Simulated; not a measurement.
# The hydrogen on a lattice site H_O in SrO (Fm-3m) at charge 0

One charge state (0) of a hydrogen on a lattice site in SrO (Fm-3m), run in a cell of 54 host atoms with 1 O taken out and 1 H put in.

Program: an electronic-structure code. Level of theory: plane-wave PAW DFT, r2SCAN; relaxation and single points of a defect supercell. Results are calculated unless marked as measured.

### 1. Set-up

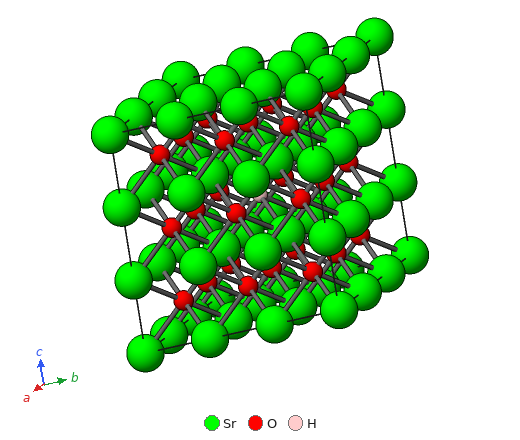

The cell as given, slightly off an axis (strontium green, oxygen red, hydrogen pink). Bonds to atoms that aren't drawn are left out. Some periodic images of atoms are drawn too.

The cell holds 54 atoms: 27 Sr, 26 O and 1 H. Its edges and angles: a = 10.947 Å, b = 10.947 Å, c = 10.947 Å, α = 60.0°, β = 60.0°, γ = 60.0°. It derives from SrO (space group Fm-3m). Nearest the centre at fractional (0.667, 0.667, 0.333): H52 at 0.00 Å, Sr27 at 2.58 Å, Sr33 at 2.58 Å, Sr31 at 2.58 Å, Sr43 at 2.58 Å, Sr45 at 2.58 Å, Sr49 at 2.58 Å, O46 at 3.65 Å.

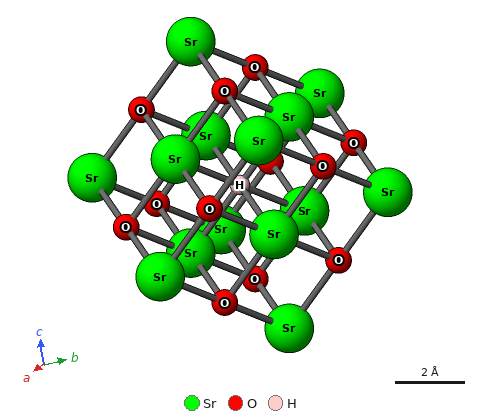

The atoms within 5 Å of the centre.

As a file:

```xyz
54
Lattice="0.0000 7.7404 7.7404 7.7404 0.0000 7.7404 7.7404 7.7404 0.0000" Properties=species:S:1:pos:R:3 pbc="T T T"
Sr    2.5801    2.5801    2.5801
O     0.0000    0.0000    0.0000
Sr    5.1603    5.1603    2.5801
O     2.5801    2.5801    0.0000
Sr    7.7404    7.7404    2.5801
O     5.1603    5.1603    0.0000
Sr    5.1603    2.5801    5.1603
O     2.5801    0.0000    2.5801
Sr    7.7404    5.1603    5.1603
O     5.1603    2.5801    2.5801
Sr   10.3205    7.7404    5.1603
O     7.7404    5.1603    2.5801
Sr    7.7404    2.5801    7.7404
O     5.1603    0.0000    5.1603
Sr   10.3205    5.1603    7.7404
O     7.7404    2.5801    5.1603
Sr   12.9007    7.7404    7.7404
O    10.3205    5.1603    5.1603
Sr    2.5801    5.1603    5.1603
O     0.0000    2.5801    2.5801
Sr    5.1603    7.7404    5.1603
O     2.5801    5.1603    2.5801
Sr    7.7404   10.3205    5.1603
O     5.1603    7.7404    2.5801
Sr    5.1603    5.1603    7.7404
O     2.5801    2.5801    5.1603
Sr    7.7404    7.7404    7.7404
O     5.1603    5.1603    5.1603
Sr   10.3205   10.3205    7.7404
O     7.7404    7.7404    5.1603
Sr    7.7404    5.1603   10.3205
O     5.1603    2.5801    7.7404
Sr   10.3205    7.7404   10.3205
O     7.7404    5.1603    7.7404
Sr   12.9007   10.3205   10.3205
O    10.3205    7.7404    7.7404
Sr    2.5801    7.7404    7.7404
O     0.0000    5.1603    5.1603
Sr    5.1603   10.3205    7.7404
O     2.5801    7.7404    5.1603
Sr    7.7404   12.9007    7.7404
O     5.1603   10.3205    5.1603
Sr    5.1603    7.7404   10.3205
O     2.5801    5.1603    7.7404
Sr    7.7404   10.3205   10.3205
O     5.1603    7.7404    7.7404
Sr   10.3205   12.9007   10.3205
O     7.7404   10.3205    7.7404
Sr    7.7404    7.7404   12.9007
O     5.1603    5.1603   10.3205
Sr   10.3205   10.3205   12.9007
H     7.7404    7.7404   10.3205
Sr   12.9007   12.9007   12.9007
O    10.3205   10.3205   10.3205
```

The host's dielectric constants go in as inputs: 3.86 for the electrons alone, 21.43 with the ions, computed on the host (DFPT, PBEsol, on the r2SCAN cell), and a cell off the functional's own equilibrium shifts the ionic part.

The cell's shortest repeat is 10.9 Å.

The total moment is held at 1 μB.

### 2. Relaxing the atoms, r2SCAN

Each atom starts 0.05 Å or so off its site in a random direction: a symmetric start keeps its symmetry, and would miss off-centre moves and Jahn–Teller distortions. Forces are taken at one point at (¼, ¼, ¼). The electron count is odd, so at least one spin is unpaired; this run locks the moment at 1 μB.

q0_M1.relax/input.yaml

```yaml
crystal:
  lattice:
    - [0.0, 2.58013597, 2.58013597]
    - [2.58013597, 0.0, 2.58013597]
    - [2.58013597, 2.58013597, 0.0]
  atoms:
    - { symbol: Sr, position: [0.5, 0.5, 0.5] }
    - { symbol: O, position: [0.0, 0.0, 0.0] }
  supercell: [3, 3, 3]
  defects: [{ substitution: { at: 51, symbol: H } }]
basis:
  ecutwfc: 500
  xc_grid: 2
hamiltonian:
  xc: r2scan
  pseudopotentials: { kind: paw, paw: { folder: soft_1 } }
kpoints:
  mp_grid: { grid: [1, 1, 1], shift: [0.25, 0.25, 0.25] }
magnetization:
  spin_polarized: true
  initial_magnetization: 1
  spin_locking: { lock_magnetization: hard }
scf:
  occupations: { method: fixed }
  max_iter: 60
output:
  forces: true
  charged_corrections: { epsilon: 3.86, static_epsilon: 21.43 }
relax:
  f_tol: 0.02
  max_steps: 80
  random_displacement: { amplitude: 0.05, seed: 9739 }
checkpoint:
  write: "../q0_M1.relax.run"
  compress: false
  write_wavefunctions: true
  write_every: 100000
```

The run is started by

```sh
$ dft run input.yaml --threads 4 --pin off --max-ram 15073MiB --backend cpu --events-out ev --progress --plain --runs-dir out
```

Numbers of over 12 decimals in the logs are rounded to 6 here.

The log of the run:

```text
[... repeated set-up lines and file paths are left out, and long positions are rounded to six places ...]
Warning: This run holds its total moment fixed (magnetization.spin_locking.lock_magnetization: hard) and mixes its density by anderson or broyden (scf.mixing.algorithm, typed or taken by auto). [...]
Engine: dft, aarch64-unknown-linux-gnu
Pseudopotentials: kind: paw
Pseudopotential: Sr, paw, valence charge 10, recommended cutoff 500 eV (meta_gga), soft_1/Sr.paw
Pseudopotential: O, paw, valence charge 6, recommended cutoff 500 eV (meta_gga), soft_1/O.paw
Pseudopotential: H, paw, valence charge 1, recommended cutoff 500 eV (meta_gga), soft_1/H.paw
Functional definition: r2SCAN
  parameter k0 = 0.174
  parameter k1 = 0.065
  parameter a1 = 4.9479
  exchange = r2scan_x(k0 = k0, k1 = k1, a1 = a1)
  correlation = r2scan_c
Crystal: 54 atoms, lattice volume = 927.516 Å³
Basis set: ecut = 500 eV, 23505 PW (Γ), exchange–correlation on 160×160×160 points (8 copies of the dense FFT grid, shifted against one another)
Bands: 268, of which v1, the nominal top of the filled ones, is band 214 counted from 1 (213 counted from 0)
Symmetry: 1 space group operations
k-points: 1
Non-local potential: Sr, projectors of the file, l = 0: 3, l = 1: 2, l = 2: 2
Non-local potential: O, projectors of the file, l = 0: 2, l = 1: 2, l = 2: 1
Non-local potential: H, projectors of the file, l = 0: 2, l = 1: 1
PAW form: soft (Blöchl's): semilocal exchange-correlation on the pseudo side does not see the compensation charge
PAW frozen core: Sr, regenerated for the run's functional (the file was generated under x = pbe(κ = 0.804, μ = 0.219515), c = pbe(β = 0.066725))
PAW frozen core: O, regenerated for the run's functional (the file was generated under x = pbe(κ = 0.804, μ = 0.219515), c = pbe(β = 0.066725))
PAW one-centre angular grid: Sr, 302 points (default); XC on 160 Gauss nodes
PAW one-centre angular grid: O, 302 points (default); XC on 160 Gauss nodes
PAW one-centre angular grid: H, 302 points (default); XC on 160 Gauss nodes
Initial density: superposition of atomic densities (chi_scale 0.1, normalization cell, long waves kept (reshape's long-wave potential 0.32 eV rms))
Starting moments: Σ|m| = 1 μB on 54 of 54 sites
Initial wavefunctions: pseudopotential atomic-orbital guess
Functional: x = r2scan, c = r2scan; τ floored in thin density (d = 2e-4 eV/Å³)
SCF iter   1: F=—  HF=-110875.750284 eV  |F-HF|=—  |Δ(HF+E_count)|=         —  Δρ=3.95e-2 (↑3.95e-2 ↓3.88e-2)  dr2=4.96e1  dr2_τ=4.70e-1  dr2_m=2.65e-2  M=1.000 μB ∫|m|=1.024 μB  β_m=1.20  ethr=3.10e-3  ⟨swp⟩=12.0  Hψ=3122  notcnv=0  defer=104
preconditioner: auto → Resta (q_TF=auto, 2.397 Å⁻¹)  ε∞=3.2  [insulator: Δε(μ)=0.169 eV  Ē_g=16.023 eV  n_scr=180 (ndim 8)  ℏωp=23.5 eV  f_vac=0.000  ε∞_Penn≈3.2]
spin=Collinear: Resta preconditioning applied to the charge; magnetization (m = ρ↑ − ρ↓) channel mixes plain (no charge-response kernel on spin).
SCF iter   2: F=—  HF=-110872.037289 eV  |F-HF|=—  |Δ(HF+E_count)|=    3.71e0  Δρ=1.59e-2 (↑1.59e-2 ↓1.59e-2)  dr2=1.07e1  dr2_τ=1.89e-1  dr2_m=1.83e-3  M=1.000 μB ∫|m|=1.095 μB  β_m=1.20  ethr=3.10e-3  ⟨swp⟩=6.5  Hψ=1445  notcnv=0  defer=100  κ⁻¹=1.0e0(r=1)
SCF iter   3: F=—  HF=-110872.245710 eV  |F-HF|=—  |Δ(HF+E_count)|=   2.08e-1  Δρ=1.02e-2 (↑1.01e-2 ↓1.02e-2)  dr2=4.82e0  dr2_τ=3.48e-2  dr2_m=4.72e-4  M=1.000 μB ∫|m|=1.106 μB  β_m=1.20  ethr=2.51e-3  ⟨swp⟩=4.0  Hψ=903  notcnv=0  defer=104  κ⁻¹=3.5e-2(r=2)
SCF iter   4: F=—  HF=-110873.587121 eV  |F-HF|=—  |Δ(HF+E_count)|=    1.34e0  Δρ=3.88e-3 (↑3.88e-3 ↓3.65e-3)  dr2=7.17e-1  dr2_τ=4.72e-3  dr2_m=5.27e-3  M=1.000 μB ∫|m|=1.105 μB  β_m=1.20  ethr=1.13e-3  ⟨swp⟩=6.5  Hψ=1143  notcnv=0  defer=104  κ⁻¹=8.2e-3(r=3)
SCF iter   5: F=—  HF=-110873.688483 eV  |F-HF|=—  |Δ(HF+E_count)|=   1.01e-1  Δρ=2.66e-3 (↑2.66e-3 ↓2.55e-3)  dr2=4.00e-1  dr2_τ=2.43e-3  dr2_m=4.99e-4  M=1.000 μB ∫|m|=1.124 μB  β_m=1.20  ethr=1.68e-4  ⟨swp⟩=4.5  Hψ=846  notcnv=0  defer=104  κ⁻¹=1.1e-3(r=4)
SCF iter   6: F=—  HF=-110873.703140 eV  |F-HF|=—  |Δ(HF+E_count)|=   1.47e-2  Δρ=1.08e-3 (↑7.92e-4 ↓1.08e-3)  dr2=3.54e-2  dr2_τ=4.61e-4  dr2_m=1.88e-3  M=1.000 μB ∫|m|=1.179 μB  β_m=1.20  ethr=9.37e-5  ⟨swp⟩=7.5  Hψ=944  notcnv=0  defer=106  κ⁻¹=2.7e-4(r=5)
SCF iter   7: F=—  HF=-110873.714365 eV  |F-HF|=—  |Δ(HF+E_count)|=   1.12e-2  Δρ=5.65e-4 (↑5.35e-4 ↓5.65e-4)  dr2=1.10e-2  dr2_τ=1.31e-4  dr2_m=1.29e-4  M=1.000 μB ∫|m|=1.153 μB  β_m=1.20  ethr=8.28e-6  ⟨swp⟩=6.5  Hψ=849  notcnv=0  defer=106  κ⁻¹=1.8e-4(r=6)
SCF iter   8: F=—  HF=-110873.716380 eV  |F-HF|=—  |Δ(HF+E_count)|=   2.01e-3  Δρ=3.31e-4 (↑3.31e-4 ↓3.20e-4)  dr2=3.31e-3  dr2_τ=5.18e-5  dr2_m=2.70e-5  M=1.000 μB ∫|m|=1.146 μB  β_m=1.20  ethr=2.57e-6  ⟨swp⟩=6.0  Hψ=785  notcnv=0  defer=105  κ⁻¹=5.0e-5(r=7)
SCF iter   9: F=—  HF=-110873.719496 eV  |F-HF|=—  |Δ(HF+E_count)|=   3.12e-3  Δρ=1.34e-4 (↑1.26e-4 ↓1.34e-4)  dr2=6.82e-4  dr2_τ=8.64e-6  dr2_m=5.09e-6  M=1.000 μB ∫|m|=1.148 μB  β_m=1.20  ethr=7.75e-7  ⟨swp⟩=3.5  Hψ=865  notcnv=0  defer=105  κ⁻¹=1.5e-5(r=8)
SCF iter  10: F=—  HF=-110873.719768 eV  |F-HF|=—  |Δ(HF+E_count)|=   2.72e-4  Δρ=6.15e-5 (↑6.15e-5 ↓5.90e-5)  dr2=9.32e-5  dr2_τ=1.75e-6  dr2_m=2.68e-6  M=1.000 μB ∫|m|=1.147 μB  β_m=1.20  ethr=1.60e-7  ⟨swp⟩=3.5  Hψ=769  notcnv=0  defer=105  κ⁻¹=1.2e-5(r=8)
SCF iter  11: F=—  HF=-110873.719798 eV  |F-HF|=—  |Δ(HF+E_count)|=   2.97e-5  Δρ=4.52e-5 (↑4.52e-5 ↓3.76e-5)  dr2=6.27e-5  dr2_τ=7.26e-7  dr2_m=1.29e-6  M=1.000 μB ∫|m|=1.146 μB  β_m=1.20  ethr=2.18e-8  ⟨swp⟩=3.0  Hψ=753  notcnv=0  defer=105  κ⁻¹=2.6e-6(r=8)
SCF iter  12: F=—  HF=-110873.719817 eV  |F-HF|=—  |Δ(HF+E_count)|=   1.96e-5  Δρ=2.36e-5 (↑2.36e-5 ↓1.74e-5)  dr2=1.56e-5  dr2_τ=1.78e-7  dr2_m=7.21e-7  M=1.000 μB ∫|m|=1.146 μB  β_m=1.20  ethr=1.47e-8  ⟨swp⟩=3.5  Hψ=870  notcnv=0  defer=105  κ⁻¹=9.6e-6(r=8)
SCF iter  13: F=—  HF=-110873.719825 eV  |F-HF|=—  |Δ(HF+E_count)|=   7.68e-6  Δρ=1.16e-5 (↑1.16e-5 ↓9.46e-6)  dr2=6.18e-6  dr2_τ=4.61e-8  dr2_m=1.26e-7  M=1.000 μB ∫|m|=1.146 μB  β_m=1.20  ethr=2.34e-9  ⟨swp⟩=7.5  Hψ=1805  notcnv=0  κ⁻¹=2.5e-6(r=8)
SCF iter  14: F=—  HF=-110873.719826 eV  |F-HF|=—  |Δ(HF+E_count)|=   7.53e-7  Δρ=6.83e-6 (↑6.83e-6 ↓6.62e-6)  dr2=1.97e-6  dr2_τ=1.89e-8  dr2_m=4.68e-8  M=1.000 μB ∫|m|=1.146 μB  β_m=1.20  ethr=1.45e-9  ⟨swp⟩=6.0  Hψ=1483  notcnv=0  κ⁻¹=3.4e-5(r=8)
SCF iter  15: F=-110873.719826 eV  HF=-110873.719826 eV  |F-HF|=7.07e-8  |Δ(HF+E_count)|=   7.28e-8  Δρ=2.49e-6 (↑2.40e-6 ↓2.49e-6)  dr2=2.09e-7  dr2_τ=2.62e-9  dr2_m=8.43e-9  M=1.000 μB ∫|m|=1.146 μB  ethr=4.62e-10  ⟨swp⟩=5.5  Hψ=1403  notcnv=0
[...]
relax step  10: F+E_penalty+E_count = -110874.49169887 eV  Δ(F+E_penalty+E_count) = -1.548e-5 eV  max|allowed force component| = 2.425e-3 eV/Å  Δτ_max = 0.0012 Å  (6 SCF iters, accepted)
relax step  11: F+E_penalty+E_count = -110874.49171098 eV  Δ(F+E_penalty+E_count) = -1.211e-5 eV  max|allowed force component| = 1.649e-3 eV/Å  Δτ_max = 0.0005 Å  (7 SCF iters, accepted)
SCF iter   1: F=—  HF=-110874.489950 eV  |F-HF|=—  |Δ(HF+E_count)|=         —  Δρ=3.25e-5 (↑3.25e-5 ↓2.29e-5)  dr2=3.14e-5  dr2_τ=4.37e-5  dr2_m=1.12e-6  M=1.000 μB ∫|m|=1.164 μB  β_m=1.20  ethr=6.64e-8  ⟨swp⟩=5.5  Hψ=1263  notcnv=0  defer=105
SCF iter   2: F=—  HF=-110874.491721 eV  |F-HF|=—  |Δ(HF+E_count)|=   1.77e-3  Δρ=2.38e-5 (↑2.38e-5 ↓1.65e-5)  dr2=2.53e-5  dr2_τ=1.16e-7  dr2_m=2.37e-7  M=1.000 μB ∫|m|=1.164 μB  β_m=1.20  ethr=7.36e-9  ⟨swp⟩=2.0  Hψ=995  notcnv=0  defer=94  κ⁻¹=1.0e0(r=1)
SCF iter   3: F=—  HF=-110874.491720 eV  |F-HF|=—  |Δ(HF+E_count)|=   1.19e-6  Δρ=1.79e-5 (↑1.79e-5 ↓1.49e-5)  dr2=1.84e-5  dr2_τ=5.14e-8  dr2_m=3.24e-8  M=1.000 μB ∫|m|=1.164 μB  β_m=1.20  ethr=5.93e-9  ⟨swp⟩=2.0  Hψ=444  notcnv=0  defer=94  κ⁻¹=2.2e-2(r=2)
SCF iter   4: F=—  HF=-110874.491717 eV  |F-HF|=—  |Δ(HF+E_count)|=   2.93e-6  Δρ=9.30e-6 (↑5.44e-6 ↓9.30e-6)  dr2=2.08e-6  dr2_τ=2.69e-8  dr2_m=1.15e-7  M=1.000 μB ∫|m|=1.164 μB  β_m=1.20  ethr=4.31e-9  ⟨swp⟩=3.0  Hψ=782  notcnv=0  defer=94  κ⁻¹=5.8e-3(r=3)
SCF iter   5: F=—  HF=-110874.491718 eV  |F-HF|=—  |Δ(HF+E_count)|=   1.30e-6  Δρ=3.13e-6 (↑3.13e-6 ↓2.91e-6)  dr2=3.97e-7  dr2_τ=3.19e-9  dr2_m=3.31e-9  M=1.000 μB ∫|m|=1.164 μB  β_m=1.20  ethr=4.86e-10  ⟨swp⟩=2.0  Hψ=869  notcnv=0  defer=94  κ⁻¹=9.0e-4(r=4)
SCF iter   6: F=—  HF=-110874.491718 eV  |F-HF|=—  |Δ(HF+E_count)|=   4.53e-8  Δρ=1.48e-6 (↑1.25e-6 ↓1.48e-6)  dr2=6.99e-8  dr2_τ=6.81e-10  dr2_m=2.67e-9  M=1.000 μB ∫|m|=1.164 μB  β_m=1.20  ethr=2.34e-11  ⟨swp⟩=2.5  Hψ=1873  notcnv=0  κ⁻¹=5.3e-4(r=5)
SCF iter   7: F=—  HF=-110874.491718 eV  |F-HF|=—  |Δ(HF+E_count)|=   3.87e-9  Δρ=7.28e-7 (↑7.28e-7 ↓6.55e-7)  dr2=1.64e-8  dr2_τ=1.37e-10  dr2_m=1.03e-9  M=1.000 μB ∫|m|=1.164 μB  β_m=1.20  ethr=1.64e-11  ⟨swp⟩=3.5  Hψ=1293  notcnv=0  κ⁻¹=1.9e-4(r=6)
SCF iter   8: F=-110874.491718 eV  HF=-110874.491718 eV  |F-HF|=8.73e-10  |Δ(HF+E_count)|=   5.24e-9  Δρ=3.91e-7 (↑3.36e-7 ↓3.91e-7)  dr2=4.06e-9  dr2_τ=5.45e-11  dr2_m=8.55e-11  M=1.000 μB ∫|m|=1.164 μB  ethr=3.84e-12  ⟨swp⟩=3.5  Hψ=1328  notcnv=0
SCF 12 converged in 8 iterations: F = -110874.491718 eV  dr2 = 4.06e-9
relax step  12: F+E_penalty+E_count = -110874.49171801 eV  Δ(F+E_penalty+E_count) = -7.027e-6 eV  max|allowed force component| = 1.388e-3 eV/Å  Δτ_max = 0.0008 Å  (8 SCF iters, accepted)
NSCF: frozen V_eff on 1 k-points
the band table was solved once a step of the walk had ended and its energy, with any forces and stress, was formed, with the checks that follow a solve (2863 applications of the Hamiltonian). They found nothing against the state; [...]
iter 1 solved again at ethr=1.00e-12 eV; its pass at ethr=3.10e-3 eV (dr2=4.17e-9 eV) is discarded
SCF iter   1: F=—  HF=-110874.491718 eV  |F-HF|=—  |Δ(HF+E_count)|=         —  Δρ=3.91e-7 (↑3.36e-7 ↓3.91e-7)  dr2=4.04e-9  dr2_τ=5.44e-11  dr2_m=8.56e-11  M=1.000 μB ∫|m|=1.164 μB  β_m=1.20  ethr=1.00e-12  ⟨swp⟩=2.0  Hψ=1911  notcnv=0
SCF iter   2: F=-110874.491718 eV  HF=-110874.491718 eV  |F-HF|=4.37e-10  |Δ(HF+E_count)|=  3.78e-10  Δρ=2.77e-7 (↑2.77e-7 ↓2.56e-7)  dr2=2.48e-9  dr2_τ=2.49e-11  dr2_m=3.01e-11  M=1.000 μB ∫|m|=1.164 μB  ethr=1.00e-12  ⟨swp⟩=2.0  Hψ=917  notcnv=0
SCF 13 converged in 2 iterations: F = -110874.491718 eV  dr2 = 2.48e-9
NSCF: frozen V_eff on 1 k-points
the band table was solved once a step of the walk had ended and its energy, with any forces and stress, was formed, with the checks that follow a solve (1917 applications of the Hamiltonian). They found nothing against the state; [...]
SCF converged after 2 iterations
Stability not checked: this state was not tested for a lower state beside it, because the mixer in use, unlike msr1, does not test its closes by its own steps (another_mixer; see scf.mixing.algorithm and scf.lower_state_search)
Magnetization: 1.0000 μB (214.0000 up, 213.0000 down)
Absolute magnetization: 1.1573 μB (∫|ρ↑−ρ↓|, with the PAW one-centre terms)
Spin contamination: 0.0004 ħ² per cell (⟨S²⟩ above its minimum at these occupations)
Per-site moments (μB) at R_I (Å): [(0.010275, 1.060109), (-0.0023304, 1.022278), (0.00961953, 1.063942), [... 51 left out ...]
Free energy (F): -110874.491718 eV
Harris-Foulkes:  -110874.491718 eV  (|F-HF|=4.37e-10)
Internal energy: -110874.491718 eV  (E = F + TS)
E sigma→0 (E₀):  -110874.491718 eV
Fermi energy:    11.660220 (↑ 11.660220, ↓ 7.394260) eV
--- Per-component energies (eV) ---
  E_band       = -1942.296366
  E_kinetic    = 10798.400046
  E_local      = -24019.660176  (includes V_loc(G=0)·N_el)
  E_nonlocal   = 7620.505217
  E_hartree    = 6463.517586
  E_xc         = -6365.512542
  E_vxc        = -7355.656056  (∫ρ·V_xc dr)
  E_paw        = -77496.021186  (= ΣΔE_a)
  E_vpaw       = -2333.317729  (= ΣTr[D̂ρ^β])
  E_aug_tail   = 0.007131  (compensation charges beyond the density's cutoff)
  E_vtau       = 420.389956  (kinetic-family band-sum trace: ∫τ·v_τ [+ j·A + Jᵃ·Aᵃ] dr)
  E_ewald      = -27870.954348
  E_core_change = -4.773447  (= ΣΔE_core)
  E_smearing   = -0.000000  (= −TS)
  E_closure    = -0.000000  (closes the sum)
  Σ components = -110874.491718   (vs F -110874.491718, Δ=0.00e0)
--- Forces (eV/Å), atoms counted from 1 ---
  atom   1  Sr    -0.00008812    -0.00049923     0.00020367
  atom   2  O      0.00027021    -0.00007856    -0.00063278
  [... 24 atoms left out ...]
  atom  27  Sr    -0.00083988     0.00024943    -0.00013649
  [... 3 atoms left out ...]
  atom  31  Sr    -0.00020001     0.00064382     0.00033755
  [... 1 atom left out ...]
  atom  33  Sr    -0.00141069     0.00028194    -0.00020474
  [... 2 atoms left out ...]
  atom  36  O      0.00059238    -0.00043808     0.00010167
  [... 6 atoms left out ...]
  atom  43  Sr     0.00013557     0.00101948     0.00026012
  [... 1 atom left out ...]
  atom  45  Sr    -0.00021136     0.00051494     0.00031163
  [... 2 atoms left out ...]
  atom  48  O      0.00035480    -0.00016147    -0.00003921
  atom  49  Sr     0.00012492     0.00075952     0.00034767
  [... 2 atoms left out ...]
  atom  52  H      0.00002586    -0.00027943    -0.00012215
  [... 1 atom left out ...]
  atom  54  O      0.00025394     0.00041332    -0.00035730
  max |Σ_I F_I| component: 2.53e-3 eV/Å
--- Band table (eV) ---
  k-point 0 ↑: bands = ["-25.9871", "-25.9571", "-25.9459", "-25.9445", [... 260 left out ...] "15.4566", "15.4575", "15.5173", "15.7097"]
  k-point 0 ↓: bands = ["-25.9738", "-25.9431", "-25.9335", "-25.9327", [... 260 left out ...] "15.4868", "15.4880", "15.5590", "15.7456"]
--- Relaxed structure (12 steps of the walk, 12 accepted, 0 SCFs on fresh bases) ---
  F+E_penalty+E_count = -110874.49171801 eV   max|allowed force component| = 1.388e-3 eV/Å
  atoms:
    - { symbol: Sr, position: [0.166256, 0.166902, 0.167172] }
    - { symbol: O, position: [-0.000271, 0.000370, -0.000834] }
    [... 24 atoms left out ...]
    - { symbol: Sr, position: [0.492799, 0.493490, 0.506977] }
    [... 3 atoms left out ...]
    - { symbol: Sr, position: [0.493634, 0.839546, 0.159959] }
    [... 1 atom left out ...]
    - { symbol: Sr, position: [0.493537, 0.840124, 0.506477] }
    [... 2 atoms left out ...]
    - { symbol: O, position: [0.335798, 0.667577, 0.663196] }
    [... 6 atoms left out ...]
    - { symbol: Sr, position: [0.838872, 0.494318, 0.159939] }
    [... 1 atom left out ...]
    - { symbol: Sr, position: [0.839409, 0.494253, 0.506441] }
    [... 2 atoms left out ...]
    - { symbol: O, position: [0.666958, 0.336431, 0.663178] }
    - { symbol: Sr, position: [0.839642, 0.840289, 0.160046] }
    [... 2 atoms left out ...]
    - { symbol: H, position: [0.666704, 0.667332, 0.332600] }
    [... 1 atom left out ...]
    - { symbol: O, position: [0.666471, 0.667144, 0.663486] }
```

It took 8.8 min on 4 threads of Arm Neoverse V2, shared host; peak memory 3.8 GiB; 35 min of CPU time.

(Part 1 of 2 ends here.)

[Logs are printed without paths, hosts, clocks, repeated set-up lines and the standing remarks that a program may print on its own settings, such as how far it seeks lower states.]

[Hosts, paths, dates, database ids (printed as entryN), source tags and the programs' standing remarks are cut or masked in the printed files.]

[A defect's name tells the site on which it was built; relaxed atoms can leave that site.]

[For some hosts the program warned that the k-mesh of the response run may be too coarse for force constants and the static dielectric constant; such warnings are not shown here.]
